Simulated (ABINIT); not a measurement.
# CdI2: optical spectrum from first principles

Wanted: where CdI2 starts to absorb, how strongly, and its refractive index. The cell comes from an older database entry, whose edges can differ from later determinations, mostly by under a per cent.

Calculated with ABINIT 10.8.3; DFT, PBE, plane waves with norm-conserving potentials (PseudoDojo), scalar-relativistic, independent-particle linear optical response without local fields.

## (1) The structure

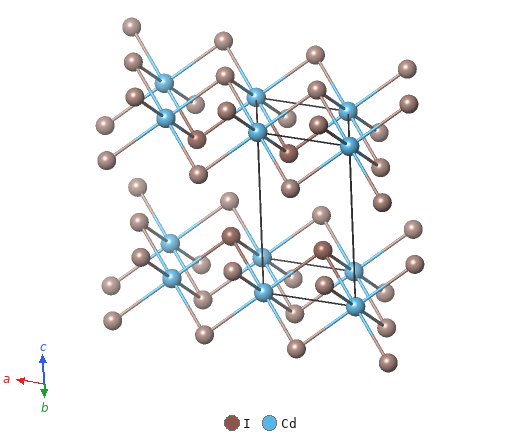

Start, viewed from a free direction; iodine brown, cadmium blue. 2×1×1 cells are drawn. Some periodic images of atoms are drawn too.

Structure file:

```cif
data_structure
_symmetry_space_group_name_H-M 'P 1'
_symmetry_Int_Tables_number 1
_cell_length_a 4.2440
_cell_length_b 4.2440
_cell_length_c 6.8590
_cell_angle_alpha 90.000
_cell_angle_beta 90.000
_cell_angle_gamma 120.000
_cell_volume 106.99
loop_
_atom_site_label
_atom_site_type_symbol
_atom_site_fract_x
_atom_site_fract_y
_atom_site_fract_z
_atom_site_occupancy
I1 I 0.66667 0.33333 0.75080 1
I2 I 0.33333 0.66667 0.24920 1
Cd3 Cd 0.00000 0.00000 0.00000 1
```

## (2) Ground state, bands and velocity matrix elements

First the ground state: is it a metal or has it a gap?

This step: DFT, PBE, plane waves with norm-conserving potentials (PseudoDojo), scalar-relativistic, ground state, bands at fixed density and velocity matrix elements (ABINIT 10.8.3).

Input file run.abi:

```
# ground state, bands on a dense mesh, and the derivatives d/dk of the wave functions
ndtset 3

ngkpt1 6 6 4
shiftk1 0.0 0.0 0.0
tolvrs1 1.0d-12
nband1 21
prtden1 1

iscf2 -2
getden2 1
ngkpt2 9 9 5
shiftk2 0.0 0.0 0.0
kptopt2 1
nband2 61
nbdbuf2 4
tolwfr2 1.0d-14

optdriver3 8
wfk_task3 "wfk_ddk"
prtevk3 1
getwfk3 2
getden3 1
iscf3 -2
ngkpt3 9 9 5
shiftk3 0.0 0.0 0.0
kptopt3 1
nband3 61

nshiftk 1
occopt 3
tsmear 0.001837
ecut 45.0
nstep 80
iomode 3
chksymbreak 0
chkprim 0
chksymtnons 0
acell 3*1.0 Angstrom
rprim
  4.244000000022 0.000000000000 0.000000000000
  -2.122000000011 3.675411813681 0.000000000000
  0.000000000000 0.000000000000 6.859000000000
natom 3
ntypat 2
znucl 53 48
typat 1 1 2
xred
  0.666666666667 0.333333333333 0.750800000000
  0.333333333333 0.666666666667 0.249200000000
  0.000000000000 0.000000000000 0.000000000000
pseudos "I.upf, Cd.upf"
```

Run with:

```console
> mpirun -n 4 abinit run.abi
```

Numbers of over 12 decimals in the logs are rounded to 6 here.

What it wrote:

```text
DATASET    1 : space group P-3 m 1 (#164); Bravais hP (primitive hexag.)
 DATASET    2 : space group P-3 m 1 (#164); Bravais hP (primitive hexag.)
 DATASET    3 : space group P-3 m 1 (#164); Bravais hP (primitive hexag.)
            ngfft          50      50      80
                         0.01389    0.01389    0.04167    0.04167    0.04167    0.04167
                         0.04167    0.08333    0.08333    0.08333    0.02778    0.00694
                         0.04167    0.04167    0.02083    0.04167    0.08333    0.01389
                         0.02963    0.02963    0.01481    0.01481    0.02963    0.00494
                         0.00494    0.01481    0.01481    0.01481    0.01481    0.01481
                         0.01481    0.01481    0.01481    0.02963    0.02963    0.02963
                         0.02963    0.02963    0.02963    0.02963    0.02963    0.02963
                         0.00988    0.00494    0.01481    0.01481    0.01481    0.01481
                         0.01481    0.01481    0.01481    0.01481    0.02963    0.02963
                         0.02963    0.02963    0.02963    0.02963    0.02963    0.02963
                         0.02963    0.02963    0.01481    0.01481    0.02963    0.00494
                         0.00494    0.01481    0.01481    0.01481    0.01481    0.01481
                         0.01481    0.01481    0.01481    0.02963    0.02963    0.02963
                         0.02963    0.02963    0.02963    0.02963    0.02963    0.02963
                         0.00988    0.00494    0.01481    0.01481    0.01481    0.01481
                         0.01481    0.01481    0.01481    0.01481    0.02963    0.02963
[...]
== DATASET  1 ==================================================================
 Real(R)+Recip(G) space primitive vectors, cartesian coordinates (Bohr,Bohr^-1):
 R(1)=  8.0199977  0.0000000  0.0000000  G(1)=  0.1246883  0.0719888  0.0000000
 R(2)= -4.0099988  6.9455217  0.0000000  G(2)=  0.0000000  0.1439777  0.0000000
 R(3)=  0.0000000  0.0000000 12.9616315  G(3)=  0.0000000  0.0000000  0.0771508
 Unit cell volume ucvol=  7.2200264E+02 bohr^3
 Angles (23,13,12)=  9.00000000E+01  9.00000000E+01  1.20000000E+02 degrees
 getcut: wavevector=  0.0000  0.0000  0.0000  ngfft=  50  50  80
     iter   Etot(hartree)      deltaE(h)  residm     vres2
 ETOT  1  -195.43890451763    -1.954E+02 1.732E+00 3.464E+04
 ETOT  2  -197.37976086408    -1.941E+00 3.073E-01 4.621E+04
 ETOT  3  -200.72828936365    -3.349E+00 1.826E-01 6.795E+03
 ETOT  4  -201.09174008401    -3.635E-01 2.219E-02 2.539E+03
 ETOT  5  -201.20824586956    -1.165E-01 8.919E-03 8.600E+02
 ETOT  6  -201.25402783910    -4.578E-02 2.866E-02 2.489E+02
 ETOT  7  -201.26308095875    -9.053E-03 4.219E-03 1.112E+02
 ETOT  8  -201.26956529470    -6.484E-03 7.491E-03 2.190E+01
 ETOT  9  -201.27086923994    -1.304E-03 7.997E-03 3.000E+00
 ETOT 10  -201.27108144021    -2.122E-04 1.000E-02 1.992E-04
 ETOT 11  -201.27108181141    -3.712E-07 2.826E-03 5.125E-05
 ETOT 12  -201.27108181983    -8.415E-09 2.386E-03 7.341E-05
 ETOT 13  -201.27108183161    -1.178E-08 1.088E-03 3.217E-06
 ETOT 14  -201.27108183238    -7.753E-10 5.796E-04 2.472E-08
 ETOT 15  -201.27108183237     1.523E-11 3.713E-04 2.004E-09
 ETOT 16  -201.27108183237     2.245E-12 1.657E-04 1.308E-10
 ETOT 17  -201.27108183238    -1.091E-11 1.524E-04 3.111E-11
 ETOT 18  -201.27108183238     1.847E-12 7.615E-05 2.666E-12
 ETOT 19  -201.27108183238    -7.503E-12 1.356E-04 3.755E-14
 At SCF step   19       vres2   =  3.76E-14 < tolvrs=  1.00E-12 =>converged.
 Cartesian components of stress tensor (hartree/bohr^3)
  sigma(1 1)= -5.15548397E-05  sigma(3 2)=  0.00000000E+00
  sigma(2 2)= -5.15548397E-05  sigma(3 1)=  0.00000000E+00
  sigma(3 3)= -5.19970901E-05  sigma(2 1)=  0.00000000E+00
 Mean square residual over all n,k,spin=   39.015E-08; max=  13.557E-05
 Fermi (or HOMO) energy (hartree) =   0.13423   Average Vxc (hartree)=  -0.31901
 Eigenvalues (hartree) for nkpt=  24  k points:
 kpt#   1, nband= 21, wtk=  0.00694, kpt=  0.0000  0.0000  0.0000 (reduced coord)
  -3.64185   -2.21102   -2.21102   -2.21084   -0.35636   -0.33025   -0.18965   -0.18965
  -0.18536   -0.18227   -0.18227   -0.04828    0.07781    0.07781    0.08347    0.08347
   0.08434    0.18073    0.25331    0.32336    0.32336
   2.00000    2.00000    2.00000    2.00000    2.00000    2.00000    2.00000    2.00000
   2.00000    2.00000    2.00000    2.00000    2.00000    2.00000    2.00000    2.00000
   2.00000    0.00000    0.00000    0.00000    0.00000
kinetic             :  6.78780216449465E+01
hartree             :  8.64725848853217E+01
xc                  : -3.21968383071206E+01
Ewald energy        : -8.96367172708645E+01
psp_core            :  2.89637835922261E+00
local_psp           : -2.44752498040720E+02
non_local_psp       :  8.06798689683192E+00
internal            : -2.01271081832382E+02
'-kT*entropy'       : -4.35514093360712E-13
total_energy        : -2.01271081832383E+02
total_energy_eV     : -5.47686514788742E+03
 Cartesian components of stress tensor (hartree/bohr^3)
  sigma(1 1)= -5.15548397E-05  sigma(3 2)=  0.00000000E+00
  sigma(2 2)= -5.15548397E-05  sigma(3 1)=  0.00000000E+00
  sigma(3 3)= -5.19970901E-05  sigma(2 1)=  0.00000000E+00
-Cartesian components of stress tensor (GPa)         [Pressure=  1.5211E+00 GPa]
== DATASET  2 ==================================================================
 Real(R)+Recip(G) space primitive vectors, cartesian coordinates (Bohr,Bohr^-1):
 R(1)=  8.0199977  0.0000000  0.0000000  G(1)=  0.1246883  0.0719888  0.0000000
 R(2)= -4.0099988  6.9455217  0.0000000  G(2)=  0.0000000  0.1439777  0.0000000
 R(3)=  0.0000000  0.0000000 12.9616315  G(3)=  0.0000000  0.0000000  0.0771508
 Unit cell volume ucvol=  7.2200264E+02 bohr^3
 Angles (23,13,12)=  9.00000000E+01  9.00000000E+01  1.20000000E+02 degrees
 getcut: wavevector=  0.0000  0.0000  0.0000  ngfft=  50  50  80
 Mean square residual over all n,k,spin=   54.189E-16; max=  99.929E-16
 Eigenvalues (hartree) for nkpt=  50  k points:
 kpt#   1, nband= 61, wtk=  0.00247, kpt=  0.0000  0.0000  0.0000 (reduced coord)
  -3.64185   -2.21102   -2.21102   -2.21084   -0.35636   -0.33025   -0.18965   -0.18965
  -0.18536   -0.18227   -0.18227   -0.04828    0.07781    0.07781    0.08347    0.08347
   0.08434    0.18073    0.25331    0.32336    0.32336    0.39954    0.42456    0.42887
   0.42887    0.46560    0.46560    0.46742    0.48060    0.48060    0.50940    0.51568
   0.68609    0.69689    0.69689    0.73734    0.73734    0.73785    0.77892    0.77892
   0.79776    0.79776    0.82327    0.91127    0.97430    0.98199    0.98783    1.03153
   1.03153    1.07209    1.08775    1.08775    1.10371    1.10371    1.11547    1.11547
   1.16029    1.17179    1.20928    1.20928    1.21128
== DATASET  3 ==================================================================
            ngfft          50      50      80
[...]
0.02963    0.02963    0.02963    0.02963    0.02963    0.02963
                         0.02963    0.02963    0.01481    0.01481    0.02963    0.00494
                         0.00494    0.01481    0.01481    0.01481    0.01481    0.01481
                         0.01481    0.01481    0.01481    0.02963    0.02963    0.02963
                         0.02963    0.02963    0.02963    0.02963    0.02963    0.02963
                         0.00988    0.00494    0.01481    0.01481    0.01481    0.01481
                         0.01481    0.01481    0.01481    0.01481    0.02963    0.02963
                         0.02963    0.02963    0.02963    0.02963    0.02963    0.02963
[shortened to cell, iterations, levels, energies and stress; the echo of variables, forces, comments, warnings and credits are left out]
```

The job ended after 7.2 min (4 MPI ranks of Intel Xeon Platinum 8488C (Sapphire Rapids), shared host; peak memory 0.23 GiB).

This step gave:

```
total energy           : -201.3 Ha
gap on the k-mesh      : 2.363 eV
direct gap on the mesh : 2.623 eV
```

There is a gap, 2.36 eV on this mesh (points off the mesh can give less), so no carriers' term is needed.

## (3) Optical response

With the density converged, the vertical transitions are summed over the zone.

This step: DFT, PBE, plane waves with norm-conserving potentials (PseudoDojo), scalar-relativistic, independent-particle linear optical response without local fields (ABINIT 10.8.3).

Input file optic.abi:

```
&FILES
 ddkfile_1 = 'runo_DS3_1_EVK.nc',
 ddkfile_2 = 'runo_DS3_2_EVK.nc',
 ddkfile_3 = 'runo_DS3_3_EVK.nc',
 wfkfile = 'runo_DS2_WFK.nc'
/
&PARAMETERS
 broadening = 0.001837,
 domega = 0.0020212,
 maxomega = 0.80849,
 scissor = 0.0,
 tolerance = 0.002,
 nband_sum = 57
/
&COMPUTATIONS
 num_lin_comp = 2,
 lin_comp = 11, 33,
 num_nonlin_comp = 0,
 num_linel_comp = 0,
 num_nonlin2_comp = 0
/
```

Run with:

```console
> optic optic.abi
```

What it wrote:

```text

 OPTIC has originally been developed by
 S. Sharma, J. K. Dewhurst and C. Ambrosch-Draxl, Phys. Rev. B 67, 165332 (2003), and
 S. Sharma and C. Ambrosch-Draxl, Physica Scripta T 109 (2004).

 rprimd(bohr)      =   8.02000   0.00000   0.00000
                      -4.01000   6.94552   0.00000
                       0.00000   0.00000  12.96163
 natom             =       3
 nkpt,mband        =      50      61
 ecut              =  45.00000 Ha
 newocc: new Fermi energy is       0.134220 , with nelect=     34.000000, Number of bisection calls: 12
 Fermi level: 3.6523  (eV)

 fermie            =   0.13422 Ha   3.65231 eV
 Scissor shift     =   0.00000 Ha
 Tolerance on closeness to singularities     =   0.00200 Ha
 Smearing factor      =   0.00184 Ha
 Will use the antiresonant approximation (meaning that the antiresonant terms are neglected)
 Will not perform the bands decomposition
 linear coeffs to be calculated :
 11 33
 non-linear coeffs to be calculated :

 electronic part of electro-optic coeffs to be calculated :

 non-linear coeffs (V2) to be calculated :

 linear optic matrix elements will be printed :0
 optic : Call pmat2cart
 No scissor shift to be applied. Returning to main optic routine.
 optic : Call linopt
  linopt            1           1
 calculated the component:           1           1   of dielectric function
  with broadening:         (0.000000,1.83700000000000009E-003)
 and scissors shift:   0.000000
 energy window:   131.080127      eV   4.817106      Ha
  linopt            3           3
 calculated the component:           3           3   of dielectric function
  with broadening:         (0.000000,1.83700000000000009E-003)
 and scissors shift:   0.000000
 energy window:   131.080127      eV   4.817106      Ha
 optic : Call nlinopt
 optic : Call linelop
 optic : Call nonlinopt

================================================================================

 Calculation completed.
-
program: optic
version: 10.8.3
start_datetime:
end_datetime:
overall_cpu_time:           0.6
overall_wall_time:           0.6
mpi_procs: 1
omp_threads: 1
...
```

Wall time 1.2 s (1 thread); peak memory 0.07 GiB.

This step gave:

```
electronic dielectric constant ε∞, mean over x, y and z (by symmetry where fewer were run) : 5.971
centre of weight of the strongest loss peak in the window                                  : 17.37 eV
```

The Im ε has structure finer than the step of the table below, so its rows give means over 1 eV, whole bins alone (the curve runs from 0.0550 to 21.9 eV). Peaks (eV: height): E ∥ x 3.9: 10.8, 4.6: 9.70, 5.2: 11.1, 5.5: 9.97, 5.8: 12.2, 6.5: 7.19, 8.1: 6.29; E ∥ z 3.5: 7.33, 5.3: 6.88, 5.5: 13.0, 5.7: 13.1, 5.8: 11.1, 6.0: 11.4, 6.7: 10.6.

Sum at mesh points, not converged in k; values under the direct gap are tails of Lorentzian lines. Table of Im ε by photon energy; means over each step:

| photon energy (eV) | E ∥ x | E ∥ z |
| --- | --- | --- |
| 1 | 0.0229 | 0.0230 |
| 2 | 0.0819 | 0.102 |
| 3 | 1.77 | 2.98 |
| 4 | 7.48 | 4.58 |
| 5 | 7.08 | 5.18 |
| 6 | 7.69 | 8.99 |
| 7 | 5.62 | 7.41 |
| 8 | 5.18 | 4.36 |
| 9 | 3.08 | 3.47 |
| 10 | 2.23 | 2.05 |
| 11 | 1.50 | 1.64 |
| 12 | 1.17 | 1.11 |
| 13 | 1.07 | 1.10 |
| 14 | 1.07 | 1.00 |
| 15 | 0.643 | 0.734 |
| 16 | 0.509 | 0.483 |
| 17 | 0.506 | 0.493 |
| 18 | 0.441 | 0.439 |
| 19 | 0.401 | 0.410 |
| 20 | 0.347 | 0.345 |
| 21 | 0.305 | 0.353 |

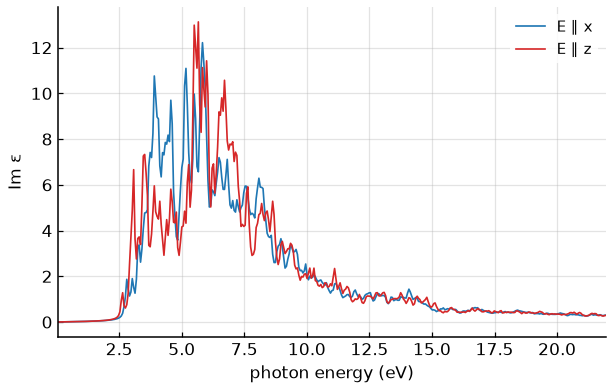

Im ε against photon energy.

The reflectivity at normal incidence has structure finer than the step of the table below, so its rows give means over 1 eV, whole bins alone (the curve runs from 0.0550 to 21.9 eV). Peaks (eV: height): E ∥ x 5.9: 46.8, 8.3: 46.5, 8.6: 46.7, 9.1: 42.8, 9.7: 45.1, 10.0: 44.8, 11.4: 40.2; E ∥ z 5.7: 42.8, 6.0: 45.9, 7.3: 49.5, 7.7: 48.4, 8.7: 49.6, 9.5: 47.2, 11.8: 46.1.

Sum at mesh points, not converged in k. Table of reflectivity at normal incidence by photon energy; means over each step:

| photon energy (eV) | E ∥ x (%) | E ∥ z (%) |
| --- | --- | --- |
| 1 | 18.4 | 17.9 |
| 2 | 20.7 | 20.5 |
| 3 | 26.7 | 27.0 |
| 4 | 32.6 | 24.3 |
| 5 | 30.3 | 26.9 |
| 6 | 35.6 | 36.1 |
| 7 | 32.5 | 42.0 |
| 8 | 37.2 | 34.6 |
| 9 | 37.2 | 39.5 |
| 10 | 38.9 | 39.0 |
| 11 | 36.1 | 33.0 |
| 12 | 27.4 | 31.6 |
| 13 | 24.3 | 23.4 |
| 14 | 22.4 | 22.4 |
| 15 | 28.7 | 29.1 |
| 16 | 18.4 | 18.9 |
| 17 | 14.5 | 13.3 |
| 18 | 9.72 | 10.1 |
| 19 | 9.58 | 8.56 |
| 20 | 7.24 | 6.58 |
| 21 | 5.60 | 6.04 |

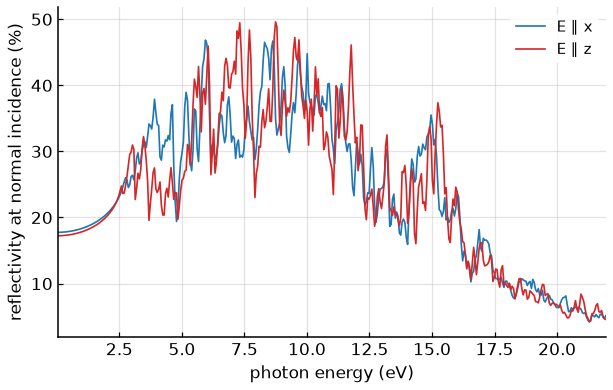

Reflectivity at normal incidence against photon energy.

The loss function −Im 1/ε at q → 0 has structure finer than the step of the table below, so its rows give means over 1 eV, whole bins alone (the curve runs from 0.0550 to 21.9 eV). Peaks (eV: height): E ∥ x 13.3: 1.14, 15.2: 1.98, 16.1: 2.54, 17.3: 2.24, 19.1: 1.88; E ∥ z 15.5: 2.25, 16.1: 2.31, 16.7: 1.92, 17.0: 2.13, 17.4: 2.15, 17.8: 2.08, 18.5: 1.84.

Sum at mesh points, not converged in k; values under the direct gap are tails of Lorentzian lines. Table of loss function −Im 1/ε at q → 0 by energy loss; means over each step:

| energy loss (eV) | E ∥ x | E ∥ z |
| --- | --- | --- |
| 1 | 5.8e-4 | 6.1e-4 |
| 2 | 0.00153 | 0.00191 |
| 3 | 0.0169 | 0.0311 |
| 4 | 0.0640 | 0.0816 |
| 5 | 0.0985 | 0.0658 |
| 6 | 0.129 | 0.107 |
| 7 | 0.180 | 0.132 |
| 8 | 0.181 | 0.221 |
| 9 | 0.273 | 0.240 |
| 10 | 0.336 | 0.353 |
| 11 | 0.493 | 0.492 |
| 12 | 0.756 | 0.737 |
| 13 | 0.882 | 0.872 |
| 14 | 0.890 | 0.964 |
| 15 | 1.40 | 1.24 |
| 16 | 1.92 | 2.03 |
| 17 | 1.86 | 1.84 |
| 18 | 1.67 | 1.72 |
| 19 | 1.72 | 1.59 |
| 20 | 1.46 | 1.36 |
| 21 | 1.20 | 1.26 |

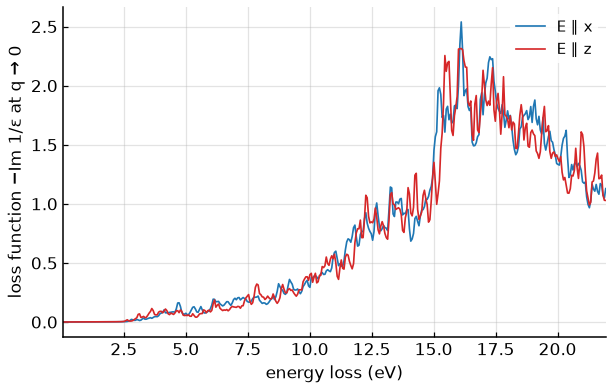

Loss function −Im 1/ε at q → 0 against energy loss.

At chosen wavelengths:

| wavelength (nm) | n x | k x | R (%) x | 1/α x | n z | k z | R (%) z | 1/α z |
| --- | --- | --- | --- | --- | --- | --- | --- | --- |
| 1550 | 2.48 | 0.003 | 18.1 | 36 µm | 2.45 | 0.003 | 17.6 | 36 µm |
| 1064 | 2.51 | 0.005 | 18.6 | 16 µm | 2.48 | 0.005 | 18.1 | 15 µm |
| 532 | 2.77 | 0.022 | 22.0 | 2.0 µm | 2.76 | 0.028 | 21.9 | 1.5 µm |
| 450 | 3.07 | 0.192 | 26.0 | 186 nm | 3.00 | 0.105 | 25.0 | 342 nm |
| 365 | 3.33 | 0.459 | 29.7 | 63 nm | 3.22 | 0.728 | 29.7 | 40 nm |
| 308 | 2.89 | 1.546 | 34.1 | 16 nm | 2.53 | 0.907 | 23.9 | 27 nm |
| 193 | 2.03 | 1.593 | 30.7 | 9.6 nm | 2.45 | 1.511 | 30.9 | 10 nm |

Below the direct gap, k and the depth come from the tails of the Lorentzian lines, not from transitions.

Rows near the edge hang on the gap, which this functional as a rule makes too small, and phonon-assisted absorption is left out.

## (4) Results

```
electronic dielectric constant ε∞, mean over x, y and z (by symmetry where fewer were run) (independent particles) : 5.97
centre of weight of the strongest loss peak in the window, first axis                                              : 17.4 eV
```

What this shows: At this level (PBE, independent particles) CdI2 has a mean ε∞ = 5.97 and n = 2.48 at 1550 nm (E ∥ x). On the mesh the gap is 2.36 eV and the least direct gap 2.62 eV, so on this mesh the band edges lie at different points. The static values by axis are 6.03 (x), 5.85 (z). Excitons and phonon-assisted transitions are missing, and so are local fields; PBE gaps are as a rule too small, which pulls the onset down and ε∞ up. Spin-orbit coupling is left out although heavy atoms are present. The sum runs over mesh points 0.19 Å⁻¹ apart with no interpolation, so peaks are partly noise of the mesh and static values carry its error. Besides steps told in other documents, this task had 1 run with a known fault of program or setting; those not told in a step above aren't shown.

[Logs are printed without paths, hosts, clocks, repeated set-up lines and the standing remarks that a program may print on its own settings, such as how far it seeks lower states.]

[Hosts, paths, dates, database ids (printed as entryN), source tags and the programs' standing remarks are cut or masked in the printed files.]
